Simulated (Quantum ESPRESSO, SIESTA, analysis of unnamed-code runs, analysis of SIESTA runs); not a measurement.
# Where O_N puts its levels in GaN (F-43m) (SIESTA), part 2 of 2

Question: at which Fermi levels does O_N in GaN (F-43m) change its charge? Model: a cell of 54 host atoms with 1 N taken out and 1 O put in.

SIESTA 5.4.2; SIESTA numerical-orbital DFT, PBEsol, DZP basis, PseudoDojo 0.4.1 potentials converted to PSML; charged supercells in a uniform background, point-charge correction with alignment at far sites.

So far. Step 2 (Band edges): The gap at this level is 1.65 eV.

## (3) Relaxing each charge state

Level of this step: SIESTA numerical-orbital DFT, PBEsol, DZP basis, PseudoDojo 0.4.1 potentials converted to PSML; relaxation of all atoms of a defect supercell (SIESTA).

Each state starts from the atoms near the defect displaced at random, so that no symmetry of the ideal site is imposed. An odd electron count needs spin polarisation, and the total moment is held fixed to keep the state apart from its neighbours in spin. Charge 0 is shown in full.

File defect.fdf:

```
SystemName                      Ga27N26O
SystemLabel                     defect
NumberOfSpecies                 3
NumberOfAtoms                   54
%block ChemicalSpeciesLabel
  1   31 Ga
  2    7 N
  3    8 O
%endblock ChemicalSpeciesLabel
LatticeConstant                 1.0 Ang
%block LatticeVectors
     0.002625000     6.793473000     6.793473000
     6.793473000     0.002625000     6.793473000
     6.793473000     6.793473000     0.002625000
%endblock LatticeVectors
AtomicCoordinatesFormat         Fractional
%block AtomicCoordinatesAndAtomicSpecies
    -0.000014128    -0.000014128    -0.000014128  1
     0.083306456     0.083306456     0.083306456  2
    -0.000014128    -0.000014128     0.333319205  1
     0.083306456     0.083306456     0.416639789  2
    -0.000014128    -0.000014128     0.666652538  1
     0.083306456     0.083306456     0.749973123  2
    -0.000014128     0.333319205    -0.000014128  1
     0.083306456     0.416639789     0.083306456  2
    -0.000014128     0.333319205     0.333319205  1
     0.088341979     0.412690201     0.418611950  2
    -0.005651934     0.334105508     0.666841518  1
     0.080705590     0.416058434     0.756148553  2
    -0.000014128     0.666652538    -0.000014128  1
     0.083306456     0.749973123     0.083306456  2
    -0.001321735     0.661477482     0.338094087  1
     0.078633685     0.748125736     0.417942113  2
    -0.005669768     0.665849521     0.670478794  1
     0.083306456     0.749973123     0.749973123  2
     0.333319205    -0.000014128    -0.000014128  1
     0.416639789     0.083306456     0.083306456  2
     0.333319205    -0.000014128     0.333319205  1
     0.412545756     0.080483535     0.418437105  2
     0.336559716    -0.006185066     0.667302752  1
     0.418115222     0.079455689     0.755306367  2
     0.333319205     0.333319205    -0.000014128  1
     0.413205682     0.422770496     0.082729563  2
     0.332722381     0.328244675     0.338606632  1
     0.411701379     0.414801398     0.421346302  3
     0.334825731     0.328312026     0.665185361  1
     0.420319403     0.418555110     0.750438716  2
     0.338830730     0.662098855    -0.001641789  1
     0.419065313     0.752930184     0.077072780  2
     0.334196405     0.661321131     0.338293834  1
     0.420002765     0.749243151     0.410913755  2
     0.328575841     0.664288569     0.669558392  1
     0.416639789     0.749973123     0.749973123  2
     0.666652538    -0.000014128    -0.000014128  1
     0.749973123     0.083306456     0.083306456  2
     0.664508652     0.001680039     0.328716823  1
     0.746181552     0.089365144     0.414978321  2
     0.666617917    -0.003253047     0.672668242  1
     0.749973123     0.083306456     0.749973123  2
     0.667059506     0.336373814     0.002652012  1
     0.750034128     0.418799691     0.077345496  2
     0.663037681     0.339224187     0.330822632  1
     0.751531650     0.410406406     0.419976615  2
     0.664917781     0.328963591     0.667086687  1
     0.749973123     0.416639789     0.749973123  2
     0.662792347     0.667858566    -0.002827545  1
     0.749973123     0.749973123     0.083306456  2
     0.671009047     0.663383609     0.329315506  1
     0.749973123     0.749973123     0.416639789  2
     0.666652538     0.666652538     0.666652538  1
     0.749973123     0.749973123     0.749973123  2
%endblock AtomicCoordinatesAndAtomicSpecies
%block kgrid.MonkhorstPack
    2   0   0  0.50
    0   2   0  0.50
    0   0   2  0.50
%endblock kgrid.MonkhorstPack
XC.Functional                   GGA
XC.Authors                      PBEsol
PAO.BasisSize                   DZP
PAO.EnergyShift                 0.005 Ry
Mesh.Cutoff                     300 Ry
Spin                            polarized
%block DM.InitSpin
    27   0.200
    28   0.200
    29   0.200
    33   0.200
    45   0.200
%endblock DM.InitSpin
Spin.Fix                        true
Spin.Total                      1.0
OccupationFunction              FD
ElectronicTemperature           0.01 eV
MaxSCFIterations                150
SCF.MustConverge                true
SCF.Mixer.Method                Pulay
SCF.Mixer.Weight                0.1
SCF.Mixer.History               10
SCF.DM.Tolerance                3.0e-4
SCF.H.Tolerance                 3.0e-3 eV
WriteForces                     true
Charge.Mulliken                 end
SaveRho                         true
SaveElectrostaticPotential      true
Charge.Hirshfeld                end
Charge.Voronoi                  end
MD.TypeOfRun                    Broyden
MD.Steps                        90
MD.MaxForceTol                  0.04 eV/Ang
MD.MaxDispl                     0.15 Ang
WriteCoorStep                   true
AtomCoorFormatOut               Fractional
```

On the command line:

```bash
$ OMP_NUM_THREADS=1 siesta defect.fdf > defect.out
```

The program printed:

```text
Version         : 5.4.2

                           ***********************
                           *  WELCOME TO SIESTA  *
                           ***********************

[...]
reinit: Reading from file defect.fdf

reinit: -----------------------------------------------------------------------
reinit: System Name: Ga27N26O
reinit: -----------------------------------------------------------------------
reinit: System Label: defect
reinit: -----------------------------------------------------------------------

[...]
initatom: Reading input for the pseudopotentials and atomic orbitals ----------
Species number:   1 Atomic number:   31 Label: Ga
Species number:   2 Atomic number:    7 Label: N
Species number:   3 Atomic number:    8 Label: O

[... pseudopotential checks and orbital generation ...]

prinput: Basis input

PAO.BasisType split

%block ChemicalSpeciesLabel
    1   31 Ga                      # Species index, atomic number, species label
    2    7 N                       # Species index, atomic number, species label
    3    8 O                       # Species index, atomic number, species label
%endblock ChemicalSpeciesLabel

%block PAO.Basis                 # Define Basis set
# WARNING: This information might be incomplete!
Ga                    4                    # Species label, number of l-shells
 n=4   0   2                         # n, l, Nzeta
   6.217      4.287
   1.000      1.000
 n=4   1   2                         # n, l, Nzeta
   8.738      6.186
[...]
n=3   2   1                         # n, l, Nzeta
   3.373
   1.000
 n=4   2   1                         # n, l, Nzeta
   8.738
   1.000
N                     2                    # Species label, number of l-shells
 n=2   0   2                         # n, l, Nzeta
[...]
n=2   1   2 P   1                   # n, l, Nzeta, Polarization, NzetaPol
[...]
O                     2                    # Species label, number of l-shells
 n=2   0   2                         # n, l, Nzeta
[...]
n=2   1   2 P   1                   # n, l, Nzeta, Polarization, NzetaPol
[...]
%endblock PAO.Basis

prinput: ----------------------------------------------------------------------

coor:   Atomic-coordinates input format  =     Fractional

[...]
siesta: System type = bulk

initatomlists: Number of atoms, orbitals, and projectors:     54   837   707

[... echo of the settings ...]

siesta: k-grid: Number of k-points = 4
siesta: k-points from Monkhorst-Pack grid
siesta: k-cutoff (effective) =     9.604 Ang
siesta: k-point supercell and displacements
siesta: k-grid:     2     0     0      0.500
siesta: k-grid:     0     2     0      0.500
siesta: k-grid:     0     0     2      0.500

diag: Algorithm                                     = D&C
diag: Absolute tolerance                            =  0.100E-15
[...]
scf:    4   -63865.116780   -63865.116777   -63865.116777  0.000085 -3.168853 -6.184433  0.000771
     spin moment: {S} , |S| = {        0.0        0.0    1.00000 }     1.00000

SCF Convergence by DM+H criterion
[...]
SCF cycle converged after 4 iterations

[...]
siesta: E_KS(eV) =           -63865.1168

siesta: Atomic forces (eV/Ang):
     1   -0.006372   -0.007714   -0.000085
     2   -0.011759   -0.005627    0.007681
     3   -0.010115    0.014459    0.017324
[...]
53    0.013258    0.026699   -0.002202
    54    0.009706    0.021136   -0.008911
   Tot    0.020442    0.000871    0.051218
   Max    0.032211
   Res    0.011815    sqrt( Sum f_i^2 / 3N )
   Max    0.032211    constrained

Stress tensor Voigt[x,y,z,yz,xz,xy] (kbar):      -13.38      -13.36      -13.50       -0.70       -0.79       -0.81
[...]
outcoor: Relaxed atomic coordinates (fractional):
   -0.00028401   -0.00054753    0.00060579   1       1  Ga
    0.08264661    0.08308862    0.08420882   2       2  N
   -0.00117920   -0.00034887    0.33400596   1       3  Ga
    0.08322293    0.08214132    0.41680993   2       4  N
    0.00009758   -0.00073561    0.66703940   1       5  Ga
    0.08319067    0.08222274    0.75080617   2       6  N
[...]
0.41540191    0.41562955    0.41819514   3      28  O
[...]
0.66742702    0.66624970    0.33225184   1      51  Ga
    0.74994148    0.74937529    0.41628484   2      52  N
    0.66627910    0.66624190    0.66608421   1      53  Ga
    0.74929491    0.74984313    0.74933311   2      54  N

[...]
siesta: Final energy (eV):
siesta:  Band Struct. =   -8144.050445
siesta:       Kinetic =   51345.590358
siesta:       Hartree =   16037.941995
[...]
siesta:         Exch. =  -16423.081434
siesta:         Corr. =   -1061.899999
[...]
siesta:   Exch.-corr. =  -17484.981433
siesta:  Ion-electron =  -79161.240753
siesta:       Ion-ion =  -34602.426945
[...]
siesta:         Total =  -63865.116777
siesta:      Fermi_up =      -3.168853
siesta:      Fermi_dn =      -6.184433

siesta: Stress tensor (static) (eV/Ang**3):
siesta:    -0.008351   -0.000507   -0.000494
siesta:    -0.000507   -0.008337   -0.000439
siesta:    -0.000494   -0.000439   -0.008424

siesta: Cell volume =        626.691445 Ang**3

siesta: Pressure (static):
siesta:                Solid            Molecule  Units
siesta:           0.00009117          0.00008813  Ry/Bohr**3
siesta:           0.00837076          0.00809166  eV/Ang**3
siesta:          13.41144396         12.96426906  kBar

[...]
mulliken: Qtot =      244.000

[...]
mulliken: Qtot =      243.000

Mulliken Atomic Populations:
Atom #   charge [q] valence [e]      Sz [e]  Species
     1     0.855064   12.144936    0.009299  Ga
     2    -0.856380    5.856380    0.009696  N
     3     0.842607   12.157393    0.018014  Ga
     4    -0.856287    5.856287    0.009818  N
     5     0.855272   12.144728    0.009716  Ga
     6    -0.859727    5.859727    0.009418  N
[...]
28    -0.718429    6.718429    0.010647  O
[...]
51     0.855608   12.144392    0.018837  Ga
    52    -0.859485    5.859485    0.009864  N
    53     0.875681   12.124319    0.011652  Ga
    54    -0.860056    5.860056    0.009852  N
 Total     0.000000                1.000000

[...]
Job completed
```

The steps and moves of this run count from the displaced start.

Relaxation path:

| step | energy less that of the first step (eV) | largest force (eV/Å) |
| --- | --- | --- |
| 0 | 0.0000 | 2.3896 |
| 1 | -0.6699 | 1.1406 |
| 2 | -0.8851 | 0.3059 |
| 3 | -0.9084 | 0.1668 |
| 4 | -0.9187 | 0.0876 |
| 5 | -0.9237 | 0.0517 |
| 6 | -0.9265 | 0.0339 |

The atoms that moved most (Å):

| atom | dx | dy | dz | length |
| --- | --- | --- | --- | --- |
| Ga33 | 0.036 | -0.080 | 0.053 | 0.102 |
| Ga29 | 0.082 | 0.042 | -0.029 | 0.096 |
| Ga45 | -0.057 | 0.070 | 0.017 | 0.092 |
| Ga27 | -0.042 | -0.063 | -0.013 | 0.077 |
| Ga43 | -0.044 | -0.022 | -0.027 | 0.056 |
| Ga31 | 0.041 | -0.033 | -0.014 | 0.055 |
| N32 | 0.017 | 0.024 | -0.044 | 0.053 |
| N30 | -0.020 | -0.027 | -0.040 | 0.052 |

Neighbours of O28 at the end:

| atom | distance (Å) |
| --- | --- |
| Ga33 | 2.025 |
| Ga29 | 2.025 |
| Ga45 | 2.025 |
| Ga27 | 2.027 |
| N40 | 3.194 |
| N34 | 3.196 |
| N12 | 3.196 |
| N30 | 3.197 |
| N10 | 3.197 |
| N26 | 3.200 |
| N24 | 3.200 |
| N16 | 3.202 |
| N46 | 3.208 |
| N22 | 3.209 |
| N32 | 3.210 |
| N44 | 3.212 |

Energies on the run's own zero. States near gap, by row:

| spin | k | band | energy (eV) | filled by count |
| --- | --- | --- | --- | --- |
| up | 0 | 240 | -6.987 | 1 |
| up | 0 | 241 | -6.986 | 1 |
| up | 0 | 242 | -6.524 | 1 |
| up | 0 | 243 | -6.523 | 1 |
| up | 0 | 244 | -4.314 | 1 |
| up | 0 | 245 | -2.956 | 0 |
| up | 0 | 246 | -2.499 | 0 |
| up | 0 | 247 | -2.312 | 0 |
| up | 0 | 248 | -2.31 | 0 |
| up | 1 | 240 | -7.131 | 1 |
| up | 1 | 241 | -6.941 | 1 |
| up | 1 | 242 | -6.834 | 1 |
| up | 1 | 243 | -6.697 | 1 |
| up | 1 | 244 | -3.397 | 1 |
| up | 1 | 245 | -2.898 | 0 |
| up | 1 | 246 | -2.748 | 0 |
| up | 1 | 247 | -2.269 | 0 |
| up | 1 | 248 | -1.98 | 0 |
| down | 0 | 239 | -7.177 | 1 |
| down | 0 | 240 | -6.96 | 1 |
| down | 0 | 241 | -6.958 | 1 |
| down | 0 | 242 | -6.497 | 1 |
| down | 0 | 243 | -6.496 | 1 |
| down | 0 | 244 | -4.248 | 0 |
| down | 0 | 245 | -2.874 | 0 |
| down | 0 | 246 | -2.458 | 0 |
| down | 0 | 247 | -2.261 | 0 |
| down | 1 | 239 | -7.161 | 1 |
| down | 1 | 240 | -7.103 | 1 |
| down | 1 | 241 | -6.914 | 1 |
| down | 1 | 242 | -6.809 | 1 |
| down | 1 | 243 | -6.67 | 1 |
| down | 1 | 244 | -3.311 | 0 |
| down | 1 | 245 | -2.848 | 0 |
| down | 1 | 246 | -2.695 | 0 |
| down | 1 | 247 | -2.211 | 0 |

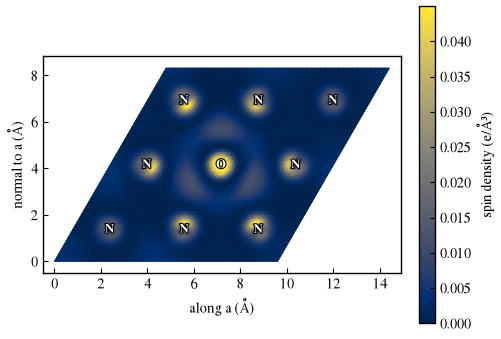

Spin density in the ac plane at fractional y = 0.417, through the centre, with atoms of N and O within 0.45 Å of it.

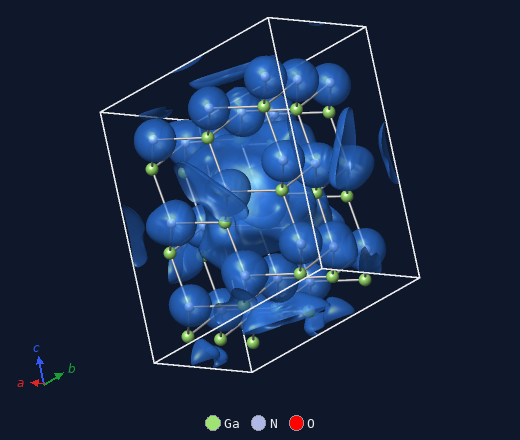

Surface of spin density = 0.0022 e/Å³, which holds about 70 % of the integral of its size.

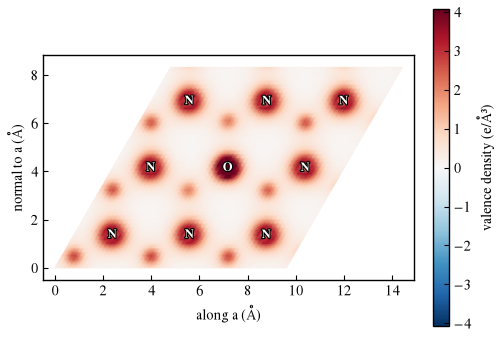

Valence density in the ac plane at fractional y = 0.417, through the centre, with atoms of N and O within 0.45 Å of it. It is the smooth field of the valence electrons, not physical close to the nuclei.

The states that were run, at 2×2×2 shifted by half a step, on 1 MPI rank of Intel Xeon Platinum 8488C (Sapphire Rapids), shared host:

| charge | moment (μB) | outcome | structures computed | largest displacement of a host atom from its site (Å) | lowest empty less highest filled level (eV) |
| --- | --- | --- | --- | --- | --- |
| +1 | 0 | converged | 7 | 0.09 | 2.24 |
| −1 | 0 | converged | 7 | 0.06 | 0.44 |
| 0 | 1 | converged | 7 | 0.07 | -0.85 |

At charge 0 filled and empty levels, counted over both spins and all k-points, touch or overlap: the last carrier shares a level or a band, or the held moment keeps an electron of one spin above an empty level of the other.

Against the host's sites the lattice moves most at charge +1 (0.09 Å); the smallest move among the states is 0.06 Å.

## (4) Corrections and levels

A charged cell interacts with its images and the background. The point-charge term, screened by the static dielectric constant, takes that out, and the potential far from the defect is aligned with the host's. Chemical potentials: Ga (alpha-Ga (Cmce)), N (N2 molecule) and O (O2 molecule), run alike.

By state, in eV; the first energy still holds the atoms taken out or put in:

| charge | moment (μB) | energy over the host, electrons at the valence top | point-charge term | potential shift at far sites | its spread | correction |
| --- | --- | --- | --- | --- | --- | --- |
| −1 | 0 | -162.889 | 0.226 | 0.101 | 0.026 | 0.124 |
| 0 | 1 | -165.729 | 0.000 | - | - | 0.000 |
| +1 | 0 | -168.530 | 0.226 | -0.023 | 0.034 | 0.203 |

Potentials at atomic sites for charge −1, some of the atoms; distances and the model charge refer to the site on which the defect was built:

| atom | distance from that site (Å) | potential less the host's (eV) | point-charge model (eV) |
| --- | --- | --- | --- |
| Ga45 | 2.000 | -0.050 | 0.235 |
| N40 | 3.198 | -0.026 | 0.014 |
| N30 | 3.205 | -0.029 | 0.013 |
| N22 | 3.222 | -0.027 | 0.011 |
| Ga31 | 3.755 | 0.032 | -0.034 |
| Ga39 | 3.761 | 0.032 | -0.034 |
| N14 | 4.530 | 0.020 | -0.076 |
| Ga7 | 4.926 | -0.005 | -0.063 |
| N4 | 5.536 | 0.024 | -0.076 |
| N20 | 5.543 | 0.026 | -0.076 |
| Ga5 | 5.878 | 0.031 | -0.093 |

Over the charge states the far sites scatter by a standard deviation of up to 0.03 eV about the model once its mean shift is taken off, which is the uncertainty of the alignment.

Limit set by the element alone; other compounds of these elements are not counted. Chemical potentials from the elements' reference states: Ga 0.00 eV, N -1.56 eV, O 0.00 eV. Formation energy by charge state (Ga-rich; gap 1.65 eV):

| charge | at valence top (eV) | at conduction bottom (eV) | correction included (eV) |
| --- | --- | --- | --- |
| +1 | -4.61 | -2.95 | 0.20 |
| 0 | -2.01 | -2.01 | 0.00 |
| −1 | 0.96 | -0.69 | 0.12 |

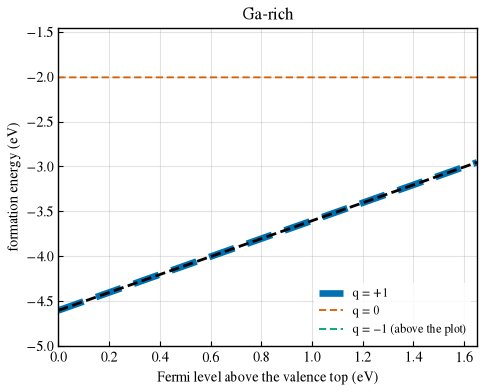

Formation energy against Fermi level; the thick line follows the lowest charge state.

Limit set by the element alone; other compounds of these elements are not counted. Chemical potentials from the elements' reference states: N 0.00 eV, Ga -1.56 eV, O 0.00 eV. Formation energy by charge state (N-rich; gap 1.65 eV):

| charge | at valence top (eV) | at conduction bottom (eV) | correction included (eV) |
| --- | --- | --- | --- |
| +1 | -3.04 | -1.39 | 0.20 |
| 0 | -0.45 | -0.45 | 0.00 |
| −1 | 2.52 | 0.87 | 0.12 |

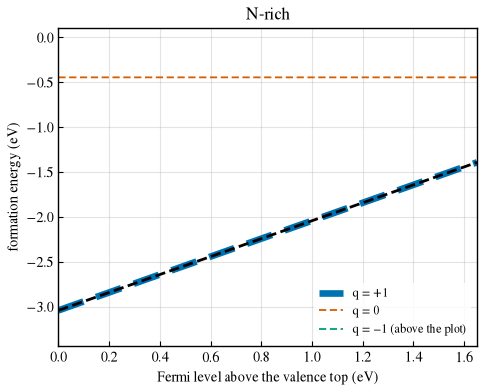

Formation energy against Fermi level; the thick line follows the lowest charge state.

So at this level: (+1/0) at 2.60 eV (2.80 without the correction) and (0/−1) at 2.96 eV (2.84 without the correction), in a gap of 1.65 eV. (+1/0) and (0/−1) lie outside the gap, so the charge beyond is not the lowest at any Fermi level in the gap, within the error of the correction.

## (5) Outcome

| Item | Value |
| --- | --- |
| gap of the host (SIESTA, PBEsol) | 1.65 eV |

In words: At the level trusted most (SIESTA, PBEsol, DZP, 2×2×2) no transition falls inside the gap of 1.65 eV: charge +1 is lowest across it. Of the charges placed (−1, 0 and +1), +1 is the lowest from 0.02 eV above the valence top to 0.02 eV below the conduction bottom, a gap of 1.65 eV. (+1/0) and (0/−1) reach a band edge before or after the correction; the carrier may then sit in a band, where the point-charge correction doesn't apply and the value depends on how these k-points fill the band, which is not corrected here. Only the charges −1, 0 and +1 were placed; others may be stable too. Compounds of O with the host's elements are not counted; they lower the chemical potential of the dopant and raise these formation energies. Keep in mind: PBEsol makes the gap too small and tends to spread out bound carriers; where a gas molecule sets a chemical potential or the host's formation energy, its binding is uncorrected.

[Logs are printed without paths, hosts, clocks, repeated set-up lines and the standing remarks that a program may print on its own settings, such as how far it seeks lower states.]

[Hosts, paths, dates, database ids (printed as entryN), source tags and the programs' standing remarks are cut or masked in the printed files.]

[For some hosts the program warned that the k-mesh of the response run may be too coarse for force constants and the static dielectric constant; such warnings are not shown here.]

[Charge tables in the logs are Mulliken or Hirshfeld populations, whose sizes and signs can differ; where basis functions stand at a vacancy, SIESTA counts their charge against the missing atom's valence.]

[In relaxation paths of CP2K, step 0 can be the structure after the first move, since the trajectory file begins there, and the last row can be the final structure solved once more.]

[This study's Quantum ESPRESSO runs used version 7.5.]
